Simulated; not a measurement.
# Charge state 0 of Cl_S in ZnS (F-43m)

Aim: the structure, spin and electronic states of Cl_S in ZnS (F-43m) with charge 0. The model is a cell of 54 host atoms with 1 S taken out and 1 Cl put in.

Program: an electronic-structure code. Level of theory: plane-wave PAW DFT, r2SCAN; relaxation and single points of a defect supercell. Results are calculated unless marked as measured.

## Step 1: The starting structure

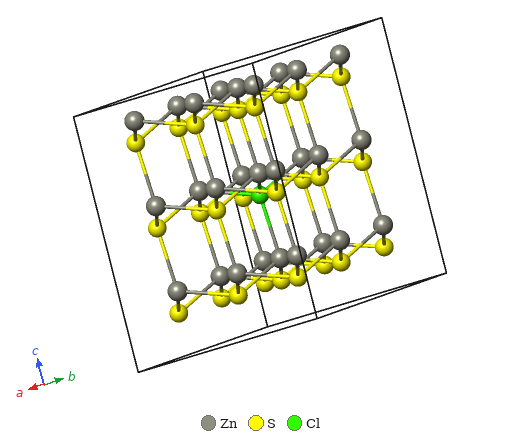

Start, viewed slightly off an axis; zinc grey, sulfur yellow, chlorine green.

The cell holds 54 atoms: 27 Zn, 26 S and 1 Cl. Cell: a = 11.435 Å, b = 11.435 Å, c = 11.435 Å, α = 60.0°, β = 60.0°, γ = 60.0°. It derives from ZnS (space group F-43m). Nearest the centre at fractional (0.250, 0.583, 0.583): Cl10 at 0.00 Å, Zn35 at 2.33 Å, Zn17 at 2.33 Å, Zn29 at 2.33 Å, Zn33 at 2.33 Å, S16 at 3.81 Å, S12 at 3.81 Å, S52 at 3.81 Å.

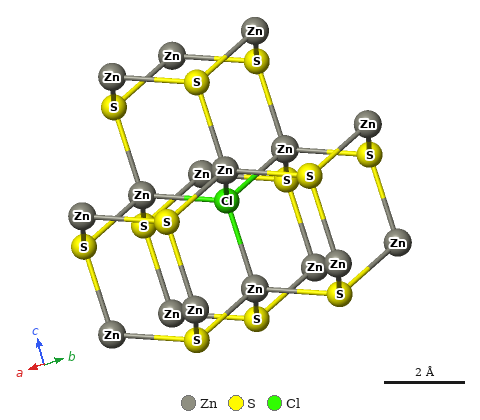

The atoms within 5 Å of the centre.

Structure file:

```xyz
54
Lattice="0.0000 8.0855 8.0855 8.0855 0.0000 8.0855 8.0855 8.0855 0.0000" Properties=species:S:1:pos:R:3 pbc="T T T"
Zn    0.0000    0.0000    0.0000
S     4.0427    4.0427    4.0427
Zn    2.6952    2.6952    0.0000
S     6.7379    6.7379    4.0427
Zn    5.3903    5.3903    0.0000
S     9.4331    9.4331    4.0427
Zn    2.6952    0.0000    2.6952
S     6.7379    4.0427    6.7379
Zn    5.3903    2.6952    2.6952
Cl    9.4331    6.7379    6.7379
Zn    8.0855    5.3903    2.6952
S    12.1282    9.4331    6.7379
Zn    5.3903    0.0000    5.3903
S     9.4331    4.0427    9.4331
Zn    8.0855    2.6952    5.3903
S    12.1282    6.7379    9.4331
Zn   10.7806    5.3903    5.3903
S    14.8234    9.4331    9.4331
Zn    0.0000    2.6952    2.6952
S     4.0427    6.7379    6.7379
Zn    2.6952    5.3903    2.6952
S     6.7379    9.4331    6.7379
Zn    5.3903    8.0855    2.6952
S     9.4331   12.1282    6.7379
Zn    2.6952    2.6952    5.3903
S     6.7379    6.7379    9.4331
Zn    5.3903    5.3903    5.3903
S     9.4331    9.4331    9.4331
Zn    8.0855    8.0855    5.3903
S    12.1282   12.1282    9.4331
Zn    5.3903    2.6952    8.0855
S     9.4331    6.7379   12.1282
Zn    8.0855    5.3903    8.0855
S    12.1282    9.4331   12.1282
Zn   10.7806    8.0855    8.0855
S    14.8234   12.1282   12.1282
Zn    0.0000    5.3903    5.3903
S     4.0427    9.4331    9.4331
Zn    2.6952    8.0855    5.3903
S     6.7379   12.1282    9.4331
Zn    5.3903   10.7806    5.3903
S     9.4331   14.8234    9.4331
Zn    2.6952    5.3903    8.0855
S     6.7379    9.4331   12.1282
Zn    5.3903    8.0855    8.0855
S     9.4331   12.1282   12.1282
Zn    8.0855   10.7806    8.0855
S    12.1282   14.8234   12.1282
Zn    5.3903    5.3903   10.7806
S     9.4331    9.4331   14.8234
Zn    8.0855    8.0855   10.7806
S    12.1282   12.1282   14.8234
Zn   10.7806   10.7806   10.7806
S    14.8234   14.8234   14.8234
```

The host's dielectric constants go in as inputs: 6.09 for the electrons alone, 9.21 with the ions, computed on the host (DFPT, PBEsol, on the r2SCAN cell), and a cell off the functional's own equilibrium shifts the ionic part.

The cell's shortest repeat is 11.4 Å.

The run is spin-polarised, with the moment locked to 1 μB.

## Step 2: Geometry, r2SCAN

Random displacements of about 0.05 Å break the site symmetry at the start, so that the relaxation can reach a distorted minimum if there is one. Forces are taken at one point at (¼, ¼, ¼). The electron count is odd, so at least one spin is unpaired; this run locks the moment at 1 μB.

File q0_M1.relax/input.yaml:

```yaml
crystal:
  lattice:
    - [0.0, 2.69516123, 2.69516123]
    - [2.69516123, 0.0, 2.69516123]
    - [2.69516123, 2.69516123, 0.0]
  atoms:
    - { symbol: Zn, position: [0.0, 0.0, 0.0] }
    - { symbol: S, position: [0.75, 0.75, 0.75] }
  supercell: [3, 3, 3]
  defects: [{ substitution: { at: 9, symbol: Cl } }]
basis:
  ecutwfc: 500
  xc_grid: 2
hamiltonian:
  xc: r2scan
  pseudopotentials: { kind: paw, paw: { folder: soft_1 } }
kpoints:
  mp_grid: { grid: [1, 1, 1], shift: [0.25, 0.25, 0.25] }
magnetization:
  spin_polarized: true
  initial_magnetization: 1
  spin_locking: { lock_magnetization: hard }
scf:
  occupations: { method: fixed }
  max_iter: 100
output:
  forces: true
  charged_corrections: { epsilon: 6.09, static_epsilon: 9.21 }
relax:
  f_tol: 0.02
  max_steps: 80
  random_displacement: { amplitude: 0.05, seed: 7727 }
checkpoint:
  write: "../q0_M1.relax.run"
  compress: false
  write_wavefunctions: true
  write_every: 100000
```

The run is started by

```sh
$ dft run input.yaml --threads 4 --pin off --max-ram 15073MiB --backend cpu --events-out ev --progress --plain --runs-dir out
```

Numbers of over 12 decimals in the logs are rounded to 6 here.

What it wrote:

```text
[... repeated set-up lines and file paths are left out, and long positions are rounded to six places ...]
Warning: This run holds its total moment fixed (magnetization.spin_locking.lock_magnetization: hard) and mixes its density by anderson or broyden (scf.mixing.algorithm, typed or taken by auto). [...]
Engine: dft, aarch64-unknown-linux-gnu
Pseudopotentials: kind: paw
Pseudopotential: Zn, paw, valence charge 12, recommended cutoff 500 eV (meta_gga), soft_1/Zn.paw
Pseudopotential: S, paw, valence charge 6, recommended cutoff 500 eV (meta_gga), soft_1/S.paw
Pseudopotential: Cl, paw, valence charge 7, recommended cutoff 500 eV (meta_gga), soft_1/Cl.paw
Functional definition: r2SCAN
  parameter k0 = 0.174
  parameter k1 = 0.065
  parameter a1 = 4.9479
  exchange = r2scan_x(k0 = k0, k1 = k1, a1 = a1)
  correlation = r2scan_c
Crystal: 54 atoms, lattice volume = 1057.178 Å³
Basis set: ecut = 500 eV, 26813 PW (Γ), exchange–correlation on 180×180×180 points (8 copies of the dense FFT grid, shifted against one another)
Bands: 298, of which v1, the nominal top of the filled ones, is band 244 counted from 1 (243 counted from 0)
Symmetry: 1 space group operations
k-points: 1
Non-local potential: Zn, projectors of the file, l = 0: 2, l = 1: 2, l = 2: 3, l = 3: 1
Non-local potential: S, projectors of the file, l = 0: 2, l = 1: 2, l = 2: 1
Non-local potential: Cl, projectors of the file, l = 0: 2, l = 1: 2, l = 2: 1
PAW form: soft (Blöchl's): semilocal exchange-correlation on the pseudo side does not see the compensation charge
PAW frozen core: Zn, regenerated for the run's functional (the file was generated under x = pbe(κ = 0.804, μ = 0.219515), c = pbe(β = 0.066725))
PAW frozen core: S, regenerated for the run's functional (the file was generated under x = pbe(κ = 0.804, μ = 0.219515), c = pbe(β = 0.066725))
PAW frozen core: Cl, regenerated for the run's functional (the file was generated under x = pbe(κ = 0.804, μ = 0.219515), c = pbe(β = 0.066725))
PAW one-centre angular grid: Zn, 590 points (default); XC on 160 Gauss nodes
PAW one-centre angular grid: S, 302 points (default); XC on 160 Gauss nodes
PAW one-centre angular grid: Cl, 302 points (default); XC on 160 Gauss nodes
Initial density: superposition of atomic densities (chi_scale 0.1, normalization cell, long waves kept (reshape's long-wave potential 0.22 eV rms))
Starting moments: Σ|m| = 1 μB on 54 of 54 sites
Initial wavefunctions: pseudopotential atomic-orbital guess
Functional: x = r2scan, c = r2scan; τ floored in thin density (d = 2e-4 eV/Å³)
SCF iter   1: F=—  HF=-114481.001172 eV  |F-HF|=—  |Δ(HF+E_count)|=         —  Δρ=2.95e-2 (↑2.73e-2 ↓2.95e-2)  dr2=2.92e1  dr2_τ=1.33e-1  dr2_m=1.62e-2  M=1.000 μB ∫|m|=1.000 μB  β_m=1.20  ethr=3.10e-3  ⟨swp⟩=5.0  Hψ=2186  notcnv=0  defer=98
preconditioner: auto → Resta (q_TF=auto, 2.398 Å⁻¹)  ε∞=5.4  [insulator: Δε(μ)=0.772 eV  Ē_g=12.037 eV  n_scr=258 (ndim 8)  ℏωp=25.2 eV  f_vac=0.000  ε∞_Penn≈5.4]
spin=Collinear: Resta preconditioning applied to the charge; magnetization (m = ρ↑ − ρ↓) channel mixes plain (no charge-response kernel on spin).
SCF iter   2: F=—  HF=-114477.344438 eV  |F-HF|=—  |Δ(HF+E_count)|=    3.66e0  Δρ=1.63e-2 (↑1.63e-2 ↓1.61e-2)  dr2=1.21e1  dr2_τ=1.50e-2  dr2_m=3.02e-4  M=1.000 μB ∫|m|=1.030 μB  β_m=1.20  ethr=3.10e-3  ⟨swp⟩=3.0  Hψ=1152  notcnv=0  defer=104  κ⁻¹=1.0e0(r=1)
SCF iter   3: F=—  HF=-114475.705695 eV  |F-HF|=—  |Δ(HF+E_count)|=    1.64e0  Δρ=5.48e-3 (↑5.48e-3 ↓5.45e-3)  dr2=1.66e0  dr2_τ=3.68e-3  dr2_m=1.59e-3  M=1.000 μB ∫|m|=1.073 μB  β_m=1.20  ethr=2.49e-3  ⟨swp⟩=3.5  Hψ=1003  notcnv=0  defer=104  κ⁻¹=3.3e-2(r=2)
SCF iter   4: F=—  HF=-114475.556838 eV  |F-HF|=—  |Δ(HF+E_count)|=   1.49e-1  Δρ=2.93e-3 (↑2.74e-3 ↓2.93e-3)  dr2=3.12e-1  dr2_τ=1.69e-3  dr2_m=9.20e-4  M=1.000 μB ∫|m|=1.104 μB  β_m=1.20  ethr=3.42e-4  ⟨swp⟩=4.5  Hψ=1114  notcnv=0  defer=104  κ⁻¹=6.5e-3(r=3)
SCF iter   5: F=—  HF=-114475.580484 eV  |F-HF|=—  |Δ(HF+E_count)|=   2.36e-2  Δρ=1.61e-3 (↑1.61e-3 ↓1.55e-3)  dr2=1.05e-1  dr2_τ=4.19e-4  dr2_m=2.38e-4  M=1.000 μB ∫|m|=1.097 μB  β_m=1.20  ethr=6.41e-5  ⟨swp⟩=3.0  Hψ=991  notcnv=0  defer=105  κ⁻¹=3.9e-3(r=4)
SCF iter   6: F=—  HF=-114475.598298 eV  |F-HF|=—  |Δ(HF+E_count)|=   1.78e-2  Δρ=6.17e-4 (↑5.45e-4 ↓6.17e-4)  dr2=1.11e-2  dr2_τ=7.78e-5  dr2_m=6.38e-5  M=1.000 μB ∫|m|=1.099 μB  β_m=1.20  ethr=2.17e-5  ⟨swp⟩=3.0  Hψ=1068  notcnv=0  defer=105  κ⁻¹=1.7e-4(r=5)
SCF iter   7: F=—  HF=-114475.598015 eV  |F-HF|=—  |Δ(HF+E_count)|=   2.83e-4  Δρ=4.37e-4 (↑4.37e-4 ↓3.98e-4)  dr2=5.11e-3  dr2_τ=2.62e-5  dr2_m=1.81e-5  M=1.000 μB ∫|m|=1.099 μB  β_m=1.20  ethr=2.28e-6  ⟨swp⟩=2.5  Hψ=990  notcnv=0  defer=105  κ⁻¹=7.9e-5(r=6)
SCF iter   8: F=—  HF=-114475.599727 eV  |F-HF|=—  |Δ(HF+E_count)|=   1.71e-3  Δρ=1.41e-4 (↑1.41e-4 ↓1.14e-4)  dr2=5.97e-4  dr2_τ=3.92e-6  dr2_m=6.92e-6  M=1.000 μB ∫|m|=1.097 μB  β_m=1.20  ethr=1.05e-6  ⟨swp⟩=2.5  Hψ=1041  notcnv=0  defer=105  κ⁻¹=7.8e-6(r=7)
SCF iter   9: F=—  HF=-114475.600007 eV  |F-HF|=—  |Δ(HF+E_count)|=   2.80e-4  Δρ=1.13e-4 (↑1.09e-4 ↓1.13e-4)  dr2=2.72e-4  dr2_τ=8.49e-7  dr2_m=3.29e-7  M=1.000 μB ∫|m|=1.097 μB  β_m=1.20  ethr=1.23e-7  ⟨swp⟩=2.0  Hψ=985  notcnv=0  defer=105  κ⁻¹=1.5e-6(r=8)
SCF iter  10: F=—  HF=-114475.600071 eV  |F-HF|=—  |Δ(HF+E_count)|=   6.34e-5  Δρ=3.10e-5 (↑3.10e-5 ↓2.94e-5)  dr2=3.30e-5  dr2_τ=1.60e-7  dr2_m=5.30e-7  M=1.000 μB ∫|m|=1.097 μB  β_m=1.20  ethr=5.58e-8  ⟨swp⟩=2.0  Hψ=945  notcnv=0  defer=105  κ⁻¹=8.2e-7(r=8)
SCF iter  11: F=—  HF=-114475.600029 eV  |F-HF|=—  |Δ(HF+E_count)|=   4.17e-5  Δρ=1.71e-5 (↑1.69e-5 ↓1.71e-5)  dr2=6.03e-6  dr2_τ=3.53e-8  dr2_m=6.47e-8  M=1.000 μB ∫|m|=1.097 μB  β_m=1.20  ethr=2.05e-9  ⟨swp⟩=4.0  Hψ=2011  notcnv=0  κ⁻¹=1.9e-6(r=8)
SCF iter  12: F=-114475.600046 eV  HF=-114475.600040 eV  |F-HF|=6.59e-6  |Δ(HF+E_count)|=   1.09e-5  Δρ=1.30e-5 (↑1.30e-5 ↓1.27e-5)  dr2=2.20e-6  dr2_τ=1.21e-8  dr2_m=4.23e-8  M=1.000 μB ∫|m|=1.097 μB  ethr=1.24e-9  ⟨swp⟩=4.0  Hψ=1717  notcnv=0
SCF 1 converged in 12 iterations: F = -114475.600046 eV  dr2 = 2.20e-6
  greatest PAW one-centre occupation: 0.985 electrons in one spin orbital (limit 2), on the Zn atom at site 34 (counted from 0), in its partial waves of l = 2
relax step   1: F+E_penalty+E_count = -114475.60004632 eV  Δ(F+E_penalty+E_count) = +0.000e0 eV  max|allowed force component| = 1.068e0 eV/Å  Δτ_max = 0.0000 Å  (12 SCF iters, dr2 threshold 1.00e-5 eV, accepted)
[... the SCF cycles and remarks between the steps are left out from here to the last step ...]
relax step   2: F+E_penalty+E_count = -114476.27547576 eV  Δ(F+E_penalty+E_count) = -6.754e-1 eV  max|allowed force component| = 6.236e-1 eV/Å  Δτ_max = 0.0803 Å  (7 SCF iters, dr2 threshold 7.13e-5 eV, accepted)
relax step   3: F+E_penalty+E_count = -114476.60103417 eV  Δ(F+E_penalty+E_count) = -3.256e-1 eV  max|allowed force component| = 6.991e-2 eV/Å  Δτ_max = 0.1325 Å  (9 SCF iters, dr2 threshold 2.43e-5 eV, accepted)
relax step   4: F+E_penalty+E_count = -114476.60350022 eV  Δ(F+E_penalty+E_count) = -2.466e-3 eV  max|allowed force component| = 3.661e-2 eV/Å  Δτ_max = 0.0276 Å  (11 SCF iters, accepted)
relax step   5: F+E_penalty+E_count = -114476.60424136 eV  Δ(F+E_penalty+E_count) = -7.411e-4 eV  max|allowed force component| = 2.401e-2 eV/Å  Δτ_max = 0.0220 Å  (9 SCF iters, accepted)
SCF iter   1: F=—  HF=-114476.603267 eV  |F-HF|=—  |Δ(HF+E_count)|=         —  Δρ=1.28e-4 (↑1.15e-4 ↓1.28e-4)  dr2=3.95e-4  dr2_τ=3.69e-4  dr2_m=9.42e-7  M=1.000 μB ∫|m|=1.077 μB  β_m=1.20  ethr=9.55e-7  ⟨swp⟩=5.5  Hψ=1486  notcnv=0  defer=105
SCF iter   2: F=—  HF=-114476.604413 eV  |F-HF|=—  |Δ(HF+E_count)|=   1.15e-3  Δρ=8.03e-5 (↑8.03e-5 ↓7.80e-5)  dr2=1.38e-4  dr2_τ=6.09e-7  dr2_m=5.21e-8  M=1.000 μB ∫|m|=1.077 μB  β_m=1.20  ethr=8.11e-8  ⟨swp⟩=2.5  Hψ=1143  notcnv=0  defer=105  κ⁻¹=1.0e0(r=1)
SCF iter   3: F=—  HF=-114476.604408 eV  |F-HF|=—  |Δ(HF+E_count)|=   5.19e-6  Δρ=5.13e-5 (↑4.99e-5 ↓5.13e-5)  dr2=5.84e-5  dr2_τ=1.78e-7  dr2_m=1.75e-8  M=1.000 μB ∫|m|=1.077 μB  β_m=1.20  ethr=2.83e-8  ⟨swp⟩=1.5  Hψ=498  notcnv=0  defer=99  κ⁻¹=3.5e-2(r=2)
SCF iter   4: F=—  HF=-114476.605059 eV  |F-HF|=—  |Δ(HF+E_count)|=   6.51e-4  Δρ=8.42e-6 (↑8.25e-6 ↓8.42e-6)  dr2=3.47e-6  dr2_τ=1.25e-8  dr2_m=2.37e-8  M=1.000 μB ∫|m|=1.077 μB  β_m=1.20  ethr=1.20e-8  ⟨swp⟩=2.5  Hψ=984  notcnv=0  defer=99  κ⁻¹=1.0e-3(r=3)
SCF iter   5: F=—  HF=-114476.605059 eV  |F-HF|=—  |Δ(HF+E_count)|=   2.89e-7  Δρ=6.26e-6 (↑6.24e-6 ↓6.26e-6)  dr2=2.07e-6  dr2_τ=4.31e-9  dr2_m=1.39e-9  M=1.000 μB ∫|m|=1.077 μB  β_m=1.20  ethr=7.13e-10  ⟨swp⟩=2.0  Hψ=928  notcnv=0  defer=99  κ⁻¹=4.3e-4(r=4)
SCF iter   6: F=—  HF=-114476.605060 eV  |F-HF|=—  |Δ(HF+E_count)|=   5.51e-7  Δρ=1.90e-6 (↑1.78e-6 ↓1.90e-6)  dr2=2.25e-7  dr2_τ=2.37e-9  dr2_m=2.41e-9  M=1.000 μB ∫|m|=1.077 μB  β_m=1.20  ethr=4.26e-10  ⟨swp⟩=2.0  Hψ=984  notcnv=0  defer=99  κ⁻¹=7.1e-5(r=5)
SCF iter   7: F=—  HF=-114476.605060 eV  |F-HF|=—  |Δ(HF+E_count)|=   7.52e-9  Δρ=1.51e-6 (↑1.51e-6 ↓1.46e-6)  dr2=1.23e-7  dr2_τ=4.12e-10  dr2_m=3.02e-10  M=1.000 μB ∫|m|=1.077 μB  β_m=1.20  ethr=2.05e-11  ⟨swp⟩=4.0  Hψ=1820  notcnv=0  κ⁻¹=2.6e-5(r=6)
SCF iter   8: F=-114476.605060 eV  HF=-114476.605060 eV  |F-HF|=5.68e-9  |Δ(HF+E_count)|=   2.56e-8  Δρ=4.16e-7 (↑4.03e-7 ↓4.16e-7)  dr2=5.73e-9  dr2_τ=5.29e-11  dr2_m=2.58e-10  M=1.000 μB ∫|m|=1.077 μB  ethr=2.05e-11  ⟨swp⟩=4.0  Hψ=2009  notcnv=0
SCF 6 converged in 8 iterations: F = -114476.605060 eV  dr2 = 5.73e-9
relax step   6: F+E_penalty+E_count = -114476.60505963 eV  Δ(F+E_penalty+E_count) = -8.183e-4 eV  max|allowed force component| = 6.642e-3 eV/Å  Δτ_max = 0.0052 Å  (8 SCF iters, accepted)
NSCF: frozen V_eff on 1 k-points
the band table was solved once a step of the walk had ended and its energy, with any forces and stress, was formed, with the checks that follow a solve (2682 applications of the Hamiltonian). They found nothing against the state; [...]
iter 1 solved again at ethr=1.18e-12 eV; its pass at ethr=3.10e-3 eV (dr2=5.75e-9 eV) is discarded
SCF iter   1: F=—  HF=-114476.605060 eV  |F-HF|=—  |Δ(HF+E_count)|=         —  Δρ=4.16e-7 (↑4.02e-7 ↓4.16e-7)  dr2=5.73e-9  dr2_τ=5.31e-11  dr2_m=2.58e-10  M=1.000 μB ∫|m|=1.077 μB  β_m=1.20  ethr=1.18e-12  ⟨swp⟩=2.0  Hψ=2143  notcnv=0
SCF iter   2: F=-114476.605060 eV  HF=-114476.605060 eV  |F-HF|=3.54e-9  |Δ(HF+E_count)|=   2.75e-9  Δρ=3.00e-7 (↑3.00e-7 ↓2.96e-7)  dr2=3.83e-9  dr2_τ=1.44e-11  dr2_m=8.48e-12  M=1.000 μB ∫|m|=1.077 μB  ethr=1.18e-12  ⟨swp⟩=2.0  Hψ=1091  notcnv=0
SCF 7 converged in 2 iterations: F = -114476.605060 eV  dr2 = 3.83e-9
NSCF: frozen V_eff on 1 k-points
the band table was solved once a step of the walk had ended and its energy, with any forces and stress, was formed, with the checks that follow a solve (1816 applications of the Hamiltonian). They found nothing against the state; [...]
SCF converged after 2 iterations
Stability not checked: this state was not tested for a lower state beside it, because the mixer in use, unlike msr1, does not test its closes by its own steps (another_mixer; see scf.mixing.algorithm and scf.lower_state_search)
Magnetization: 1.0000 μB (244.0000 up, 243.0000 down)
Absolute magnetization: 1.0921 μB (∫|ρ↑−ρ↓|, with the PAW one-centre terms)
Spin contamination: 0.0004 ħ² per cell (⟨S²⟩ above its minimum at these occupations)
Per-site moments (μB) at R_I (Å): [(0.00385018, 0.958661), (0.010915, 0.957002), (0.00520582, 0.955197), [... 51 left out ...]
Free energy (F): -114476.605060 eV
Harris-Foulkes:  -114476.605060 eV  (|F-HF|=3.54e-9)
Internal energy: -114476.605060 eV  (E = F + TS)
E sigma→0 (E₀):  -114476.605060 eV
Fermi energy:    8.610409 (↑ 8.610409, ↓ 5.528116) eV
--- Per-component energies (eV) ---
  E_band       = -44.930424
  E_kinetic    = 6859.547958
  E_local      = -61405.207241  (includes V_loc(G=0)·N_el)
  E_nonlocal   = 23241.562902
  E_hartree    = 23476.949222
  E_xc         = -4178.243630
  E_vxc        = -3834.193649  (∫ρ·V_xc dr)
  E_paw        = -68451.878489  (= ΣΔE_a)
  E_vpaw       = -12046.980910  (= ΣTr[D̂ρ^β])
  E_aug_tail   = 0.001903  (compensation charges beyond the density's cutoff)
  E_vtau       = 186.440112  (kinetic-family band-sum trace: ∫τ·v_τ [+ j·A + Jᵃ·Aᵃ] dr)
  E_ewald      = -34011.416688
  E_core_change = -7.920997  (= ΣΔE_core)
  E_smearing   = -0.000000  (= −TS)
  E_closure    = -0.000000  (closes the sum)
  Σ components = -114476.605060   (vs F -114476.605060, Δ=0.00e0)
--- Forces (eV/Å), atoms counted from 1 ---
  atom   1  Zn     0.00033316    -0.00000789     0.00000552
  atom   2  S      0.00130661     0.00096669     0.00100253
  [... 7 atoms left out ...]
  atom  10  Cl     0.00271875     0.00356414     0.00505225
  [... 1 atom left out ...]
  atom  12  S      0.00227892     0.00257563    -0.00166537
  [... 3 atoms left out ...]
  atom  16  S      0.00171852    -0.00119352     0.00148179
  atom  17  Zn     0.00423240    -0.00088503    -0.00035011
  [... 10 atoms left out ...]
  atom  28  S     -0.00121613     0.00119842     0.00121904
  atom  29  Zn    -0.00043531     0.00297642    -0.00015914
  [... 3 atoms left out ...]
  atom  33  Zn     0.00136778     0.00137495     0.00216050
  [... 1 atom left out ...]
  atom  35  Zn    -0.00661749    -0.00654012    -0.00583153
  [... 12 atoms left out ...]
  atom  48  S     -0.00256080     0.00069647     0.00176338
  [... 3 atoms left out ...]
  atom  52  S     -0.00336781     0.00241797     0.00018904
  [... 2 atoms left out ...]
  max |Σ_I F_I| component: 1.27e-3 eV/Å
--- Band table (eV) ---
  k-point 0 ↑: bands = ["-10.7443", "-8.0453", "-7.6784", "-7.5071", [... 290 left out ...] "12.8856", "12.8878", "12.8879", "12.9915"]
  k-point 0 ↓: bands = ["-10.7109", "-8.0247", "-7.6567", "-7.4847", [... 290 left out ...] "12.9189", "12.9212", "12.9213", "13.0196"]
--- Relaxed structure (6 steps of the walk, 6 accepted, 0 SCFs on fresh bases) ---
  F+E_penalty+E_count = -114476.60505963 eV   max|allowed force component| = 6.642e-3 eV/Å
  atoms:
    - { symbol: Zn, position: [-5.1306623773026964e-5, -1.9398874234747074e-6, 0.000258] }
    - { symbol: S, position: [0.249701, 0.250396, 0.250682] }
    [... 7 atoms left out ...]
    - { symbol: Cl, position: [0.250527, 0.584215, 0.584497] }
    [... 1 atom left out ...]
    - { symbol: S, position: [0.248991, 0.582651, 0.919003] }
    [... 3 atoms left out ...]
    - { symbol: S, position: [0.249006, 0.918738, 0.582924] }
    - { symbol: Zn, position: [-0.021664, 0.673946, 0.674206] }
    [... 10 atoms left out ...]
    - { symbol: S, position: [0.585087, 0.582657, 0.582926] }
    - { symbol: Zn, position: [0.340307, 0.311957, 0.674241] }
    [... 3 atoms left out ...]
    - { symbol: Zn, position: [0.340343, 0.674009, 0.312085] }
    [... 1 atom left out ...]
    - { symbol: Zn, position: [0.340349, 0.674001, 0.674284] }
    [... 12 atoms left out ...]
    - { symbol: S, position: [0.917022, 0.582747, 0.918802] }
    [... 3 atoms left out ...]
    - { symbol: S, position: [0.917019, 0.918552, 0.583002] }
    [... 2 atoms left out ...]
```

Run time: 8 min. Hardware: 4 threads of Arm Neoverse V1, shared host; peak memory 4.9 GiB; 32 min of CPU time.

(Part 1 of 2 ends here.)

[Logs are printed without paths, hosts, clocks, repeated set-up lines and the standing remarks that a program may print on its own settings, such as how far it seeks lower states.]

[Hosts, paths, dates, database ids (printed as entryN), source tags and the programs' standing remarks are cut or masked in the printed files.]

[A defect's name tells the site on which it was built; relaxed atoms can leave that site.]

[For some hosts the program warned that the k-mesh of the response run may be too coarse for force constants and the static dielectric constant; such warnings are not shown here.]
